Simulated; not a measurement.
# Ca: energies, forces and stress near the listed structure

A set of self-consistent runs on Ca under distortions that keep the symmetry, other functionals, to map its energy surface near the listed cell.

Method: DFT PBEsol, scalar-relativistic, plane waves, PAW.

**1. The system as given**

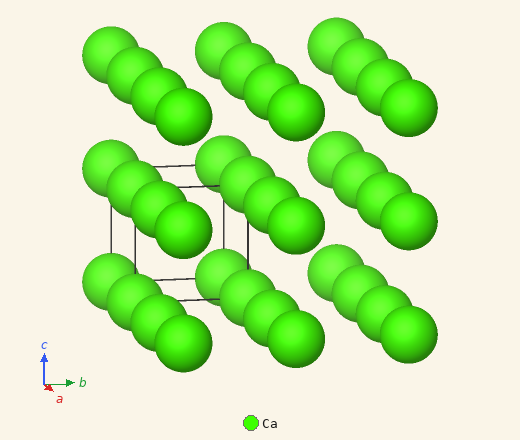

The starting structure, seen slightly off an axis (calcium green). 3×2×2 cells are drawn. Atoms on the faces are drawn again on the opposite ones.

Structure file:

```
CELL_PARAMETERS angstrom
3.48866 0.00000 0.00000
0.00000 3.48866 0.00000
0.00000 0.00000 3.48866
ATOMIC_POSITIONS crystal
Ca 0.00000 0.00000 0.00000
```

The structure comes from the Materials Project (structure only).

**2. Functional and cell changed: PBE**

Against the listed cell: strain xx, yy, zz, yz, xz, xy = +1.9, +1.9, +1.9, +0.0, +0.0, +0.0 %.

The input, input.yaml:

```yaml
crystal:
  lattice:
    - [3.5566153655, 0.0, 0.0]
    - [0.0, 3.5566153655, 0.0]
    - [0.0, 0.0, 3.5566153655]
  atoms:
    - { symbol: Ca, position: [0.0, 0.0, 0.0] }
basis:
  ecutwfc: 420
kpoints:
  mp_grid: { grid: [12, 12, 12] }
hamiltonian:
  xc: pbe
scf:
  occupations: { method: gaussian, width: 0.1 }
output:
  forces: true
  stress: true
  eigenvalues: true
```

Command:

```sh
$ dft run input.yaml --threads 1 --pin off --max-ram 1331MiB --backend cpu --events-out ev --progress --plain --runs-dir out
```

The program printed (excerpt; [...] marks lines left out):

```text
Warning: RAYON_NUM_THREADS=1 ignored (pool sized by the plan → 1); use --threads N
[...]
Pseudopotentials: kind: paw
Pseudopotential: Ca, paw, valence charge 10, recommended cutoff 420 eV (normal), Ca.paw
Functional definition: PBE
[...]
Crystal: 1 atoms, lattice volume = 44.989 Å³
Basis set: ecut = 420 eV, 895 PW (Γ), exchange–correlation on 48×48×48 points (8 copies of the dense FFT grid, shifted against one another)
Bands: 9, of which v1, the nominal top of the filled ones, is band 5 counted from 1 (4 counted from 0)
Symmetry: 48 space group operations
Space group: Pm-3m (ITA 221), of the structure as read, at distance tolerance 3.6e-5 Å
k-points: 84 of 1728
[...]
SCF iter   1: F=—  HF=-1816.467227 eV  |F-HF|=—  |Δ(HF+E_count)|=         —  Δρ=2.24e-3  dr2=4.10e-3  ethr=1.77e-3  ⟨swp⟩=5.7  Hψ=6055  notcnv=0
[...]
SCF iter   6: F=-1816.467269 eV  HF=-1816.467269 eV  |F-HF|=5.60e-9  |Δ(HF+E_count)|=   1.27e-7  Δρ=2.78e-6  dr2=7.91e-9  ethr=1.00e-9  ⟨swp⟩=4.9  Hψ=3533  notcnv=0
[...]
SCF converged after 6 iterations
Free energy (F): -1816.467269 eV
[...]
E sigma→0 (E₀):  -1816.464257 eV
Entropy (-TS):   -0.006025 eV (-6.025 meV/atom)
Fermi energy:    4.449684 eV
[...]
--- Forces (eV/Å), atoms counted from 1 ---
  atom   1  Ca     0.00000000     0.00000000     0.00000000
[...]
--- Stress (GPa, compression-positive) ---
       -0.389811       0.000000       0.000000
       -0.000000      -0.389811       0.000000
       -0.000000       0.000000      -0.389811
  P = ⅓ Tr σ = -0.3898 GPa (-3.898 kbar)
--- Band table (eV; the first three rows and the last of 84) ---
  k-point 0: bands = ["-37.8722", "-18.7696", "-18.7696", "-18.7696", "0.6461", "5.2583", "5.2583", "8.3666", "8.3666"]
[...]
```

Wall time 3.3 s (1 thread of an x86-64 CPU, shared host); peak memory 0.32 GiB.

**3. Changed: basis.precision f64, mp_grid.grid [4, 4, 4], eigensolver.kind davidson, preconditioner none**

The input, input.yaml:

```yaml
crystal:
  lattice:
    - [3.5566153655, 0.0, 0.0]
    - [0.0, 3.5566153655, 0.0]
    - [0.0, 0.0, 3.5566153655]
  atoms:
    - { symbol: Ca, position: [0.0, 0.0, 0.0] }
basis:
  ecutwfc: 420
  precision: f64
kpoints:
  mp_grid: { grid: [4, 4, 4] }
hamiltonian:
  xc: pbe
scf:
  occupations: { method: gaussian, width: 0.1 }
  eigensolver: { kind: davidson }
  mixing: { preconditioner: none }
output:
  forces: true
  eigenvalues: true
  stress: true
```

Command:

```sh
$ dft run input.yaml --threads 1 --pin off --max-ram 1331MiB --backend cpu --events-out ev --progress --plain --runs-dir out
```

The program printed (excerpt; [...] marks lines left out):

```text
Warning: RAYON_NUM_THREADS=1 ignored (pool sized by the plan → 1); use --threads N
[...]
[... 3 set-up lines as earlier in the session ...]
[...]
Crystal: 1 atoms, lattice volume = 44.989 Å³
Basis set: ecut = 420 eV, 895 PW (Γ), exchange–correlation on 48×48×48 points (8 copies of the dense FFT grid, shifted against one another)
Bands: 9, of which v1, the nominal top of the filled ones, is band 5 counted from 1 (4 counted from 0)
[... 2 set-up lines as earlier in the session ...]
k-points: 10 of 64
[...]
SCF iter   1: F=—  HF=-1816.397787 eV  |F-HF|=—  |Δ(HF+E_count)|=         —  Δρ=1.06e-3  dr2=8.78e-4  ethr=1.77e-3  ⟨swp⟩=10.4  Hψ=539  notcnv=0
[...]
SCF iter   6: F=-1816.397823 eV  HF=-1816.397823 eV  |F-HF|=9.05e-10  |Δ(HF+E_count)|=   1.75e-9  Δρ=2.30e-6  dr2=1.05e-9  ethr=6.13e-11  ⟨swp⟩=3.5  Hψ=183  notcnv=0
[...]
SCF converged after 6 iterations
Free energy (F): -1816.397823 eV
[...]
E sigma→0 (E₀):  -1816.392515 eV
Entropy (-TS):   -0.010617 eV (-10.617 meV/atom)
Fermi energy:    4.266746 eV
[...]
--- Forces (eV/Å), atoms counted from 1 ---
  atom   1  Ca     0.00000000     0.00000000    -0.00000000
[...]
--- Stress (GPa, compression-positive) ---
        0.480127       0.000000       0.000000
        0.000000       0.480127       0.000000
        0.000000       0.000000       0.480127
  P = ⅓ Tr σ = 0.4801 GPa (4.801 kbar)
--- Band table (eV; the first three rows and the last of 10) ---
  k-point 0: bands = ["-37.8477", "-18.7442", "-18.7442", "-18.7442", "0.6415", "5.2602", "5.2602", "8.3937"]
[...]
```

Run time: 1.1 s. Hardware: 1 thread of an x86-64 CPU, shared host; peak memory 0.26 GiB.

| run | ending | energy change | pressure (GPa) | gap (eV) | force (eV/Å) | cycles | time |
| --- | --- | --- | --- | --- | --- | --- | --- |
| step 2 | converged | 0 | -0.4 | 0.00 | 0.00 | 6 | 3.3 s |
| variant | converged | +69.4 meV/atom | 0.5 | 0.00 | 0.00 | 6 | 1.1 s |

Changing the arithmetic precision, k-point mesh, solver and mixing moves the energy by +69.4 meV/atom, and the pressure goes from -0.4 to 0.5 GPa. Sampling errors of the energy have no fixed sign. Of the settings changed, the mesh is the one that moves energies this far. Cost: 1.1 s against 3.3 s. These settings are too coarse to quote as the system's properties.

**4. A distortion that keeps the symmetry**

The change: strain xx, yy, zz, yz, xz, xy = -3.4, -3.4, -3.4, +0.0, +0.0, +0.0 %.

input.yaml, as its differences from that of step 2:

```diff
@@ -2,5 +2,5 @@
   lattice:
-    - [3.5566153655, 0.0, 0.0]
-    - [0.0, 3.5566153655, 0.0]
-    - [0.0, 0.0, 3.5566153655]
+    - [3.3701117976, 0.0, 0.0]
+    - [0.0, 3.3701117976, 0.0]
+    - [0.0, 0.0, 3.3701117976]
   atoms:
@@ -12,3 +12,3 @@
 hamiltonian:
-  xc: pbe
+  xc: pbesol
 scf:
```

Command:

```sh
$ dft run input.yaml --threads 1 --pin off --max-ram 1331MiB --backend cpu --events-out ev --progress --plain --runs-dir out
```

The program printed (excerpt; [...] marks lines left out):

```text
Warning: RAYON_NUM_THREADS=1 ignored (pool sized by the plan → 1); use --threads N
[...]
[... 2 set-up lines as earlier in the session ...]
Functional definition: PBEsol
[...]
Crystal: 1 atoms, lattice volume = 38.277 Å³
Basis set: ecut = 420 eV, 739 PW (Γ), exchange–correlation on 48×48×48 points (8 copies of the dense FFT grid, shifted against one another)
Bands: 9, of which v1, the nominal top of the filled ones, is band 5 counted from 1 (4 counted from 0)
[... 1 set-up line as earlier in the session ...]
Space group: Pm-3m (ITA 221), of the structure as read, at distance tolerance 3.4e-5 Å
k-points: 84 of 1728
[...]
SCF iter   1: F=—  HF=-1793.335294 eV  |F-HF|=—  |Δ(HF+E_count)|=         —  Δρ=2.19e-3  dr2=1.68e-3  ethr=1.77e-3  ⟨swp⟩=5.9  Hψ=6083  notcnv=0
[...]
SCF iter   6: F=-1793.334866 eV  HF=-1793.334866 eV  |F-HF|=3.87e-12  |Δ(HF+E_count)|=  1.80e-11  Δρ=1.28e-7  dr2=2.70e-12  ethr=2.05e-12  ⟨swp⟩=1.1  Hψ=2302  notcnv=0
[...]
SCF converged after 6 iterations
Free energy (F): -1793.334866 eV
[...]
E sigma→0 (E₀):  -1793.333339 eV
Entropy (-TS):   -0.003054 eV (-3.054 meV/atom)
Fermi energy:    5.468448 eV
[...]
--- Forces (eV/Å), atoms counted from 1 ---
  atom   1  Ca     0.00000000     0.00000000     0.00000000
[...]
--- Stress (GPa, compression-positive) ---
        0.926347      -0.000000       0.000000
        0.000000       0.926347       0.000000
        0.000000       0.000000       0.926347
  P = ⅓ Tr σ = 0.9263 GPa (9.263 kbar)
--- Band table (eV; the first three rows and the last of 84) ---
  k-point 0: bands = ["-36.3444", "-17.2728", "-17.2728", "-17.2728", "1.4493", "6.2613", "6.2613", "9.9891", "9.9891"]
[...]
```

Run time: 3.1 s. Hardware: 1 thread of an x86-64 CPU, shared host; peak memory 0.31 GiB.

**5. Another functional, on a distorted cell: LDA**

What differs from the listed cell: strain xx, yy, zz, yz, xz, xy = -2.6, -2.6, -2.6, +0.0, +0.0, +0.0 %.

The input, input.yaml:

```yaml
crystal:
  lattice:
    - [3.3975326364, 0.0, 0.0]
    - [0.0, 3.3975326364, 0.0]
    - [0.0, 0.0, 3.3975326364]
  atoms:
    - { symbol: Ca, position: [0.0, 0.0, 0.0] }
basis:
  ecutwfc: 420
kpoints:
  mp_grid: { grid: [12, 12, 12] }
hamiltonian:
  xc: lda
scf:
  occupations: { method: gaussian, width: 0.1 }
output:
  forces: true
  stress: true
  eigenvalues: true
  populations: true
```

Command:

```sh
$ dft run input.yaml --threads 1 --pin off --max-ram 1331MiB --backend cpu --events-out ev --progress --plain --runs-dir out
```

The program printed (excerpt; [...] marks lines left out):

```text
Warning: RAYON_NUM_THREADS=1 ignored (pool sized by the plan → 1); use --threads N
[...]
[... 2 set-up lines as earlier in the session ...]
Functional definition: SPW92
[...]
Crystal: 1 atoms, lattice volume = 39.218 Å³
Basis set: ecut = 420 eV, 751 PW (Γ)
Bands: 9, of which v1, the nominal top of the filled ones, is band 5 counted from 1 (4 counted from 0)
[... 2 set-up lines as earlier in the session ...]
k-points: 84 of 1728
[...]
SCF iter   1: F=—  HF=-1772.228305 eV  |F-HF|=—  |Δ(HF+E_count)|=         —  Δρ=3.58e-3  dr2=2.27e-3  ethr=1.77e-3  ⟨swp⟩=5.9  Hψ=6168  notcnv=0
[...]
SCF iter   6: F=-1772.228250 eV  HF=-1772.228250 eV  |F-HF|=1.09e-10  |Δ(HF+E_count)|=   1.98e-9  Δρ=6.61e-7  dr2=2.37e-10  ethr=1.39e-10  ⟨swp⟩=2.1  Hψ=2301  notcnv=0
[...]
SCF converged after 6 iterations
Free energy (F): -1772.228250 eV
[...]
E sigma→0 (E₀):  -1772.226744 eV
Entropy (-TS):   -0.003011 eV (-3.011 meV/atom)
Fermi energy:    5.138273 eV
[...]
--- Forces (eV/Å), atoms counted from 1 ---
  atom   1  Ca     0.00000000     0.00000000     0.00000000
[...]
--- Stress (GPa, compression-positive) ---
       -0.465649       0.000000      -0.000000
       -0.000000      -0.465649       0.000000
        0.000000       0.000000      -0.465649
  P = ⅓ Tr σ = -0.4656 GPa (-4.656 kbar)
--- Band table (eV; the first three rows and the last of 84) ---
  k-point 0: bands = ["-36.4992", "-17.5949", "-17.5949", "-17.5949", "1.1669", "5.8457", "5.8457", "9.4693", "9.4693"]
[...]
--- Löwdin populations: 1 site ---
  site symbol       q [e]
     0     Ca      9.2526
  spilling = 0.074736 (of n_electrons = 10.000000)
```

Run time: 3.9 s. Hardware: 1 thread of an x86-64 CPU, shared host; peak memory 0.31 GiB.

By site:

| atom | Löwdin electrons |
| --- | --- |
| Ca1 | 9.25 |

The Löwdin counts miss 0.75 of the 10 electrons, which the atomic orbitals do not span, so they are no charges.

**6. Another functional, on a distorted cell: r2SCAN**

The change: strain xx, yy, zz, yz, xz, xy = -2.6, -2.6, -2.6, +0.0, +0.0, +0.0 %.

The input, input.yaml:

```yaml
crystal:
  lattice:
    - [3.3988932124, 0.0, 0.0]
    - [0.0, 3.3988932124, 0.0]
    - [0.0, 0.0, 3.3988932124]
  atoms:
    - { symbol: Ca, position: [0.0, 0.0, 0.0] }
basis:
  ecutwfc: 500
kpoints:
  mp_grid: { grid: [12, 12, 12] }
hamiltonian:
  xc: r2scan
scf:
  occupations: { method: gaussian, width: 0.1 }
output:
  forces: true
  stress: true
  eigenvalues: true
```

Command:

```sh
$ dft run input.yaml --threads 1 --pin off --max-ram 1331MiB --backend cpu --events-out ev --progress --plain --runs-dir out
```

The program printed (excerpt; [...] marks lines left out):

```text
Warning: RAYON_NUM_THREADS=1 ignored (pool sized by the plan → 1); use --threads N
[...]
[... 1 set-up line as earlier in the session ...]
Pseudopotential: Ca, paw, valence charge 10, recommended cutoff 500 eV (meta_gga), Ca.paw
Functional definition: r2SCAN
[...]
Crystal: 1 atoms, lattice volume = 39.266 Å³
Basis set: ecut = 500 eV, 1021 PW (Γ), exchange–correlation on 100×100×100 points (64 copies of the dense FFT grid, shifted against one another)
Bands: 9, of which v1, the nominal top of the filled ones, is band 5 counted from 1 (4 counted from 0)
[... 2 set-up lines as earlier in the session ...]
k-points: 84 of 1728
[...]
SCF iter   1: F=—  HF=-1821.232131 eV  |F-HF|=—  |Δ(HF+E_count)|=         —  Δρ=5.46e-3  dr2=1.50e-2  dr2_τ=1.77e-3  ethr=1.77e-3  ⟨swp⟩=5.6  Hψ=6216  notcnv=0
[...]
SCF iter   6: F=-1821.264259 eV  HF=-1821.264259 eV  |F-HF|=1.25e-8  |Δ(HF+E_count)|=   2.95e-8  Δρ=6.47e-6  dr2=1.94e-8  dr2_τ=5.41e-10  ethr=1.00e-9  ⟨swp⟩=5.1  Hψ=3795  notcnv=0
[...]
SCF converged after 6 iterations
Free energy (F): -1821.264259 eV
[...]
E sigma→0 (E₀):  -1821.262671 eV
Entropy (-TS):   -0.003175 eV (-3.175 meV/atom)
Fermi energy:    5.460217 eV
[...]
--- Forces (eV/Å), atoms counted from 1 ---
  atom   1  Ca    -0.00000000     0.00000000    -0.00000000
[...]
--- Stress (GPa, compression-positive) ---
        0.975089       0.000000       0.000000
        0.000000       0.975089       0.000000
       -0.000000       0.000000       0.975089
  P = ⅓ Tr σ = 0.9751 GPa (9.751 kbar)
--- Band table (eV; the first three rows and the last of 84) ---
  k-point 0: bands = ["-38.4468", "-18.4258", "-18.4258", "-18.4258", "1.2174", "6.5018", "6.5018", "10.2035", "10.2035"]
[...]
```

It took 7.9 s on 1 thread of an x86-64 CPU, shared host; peak memory 0.39 GiB.

[end of part 1 of 2]
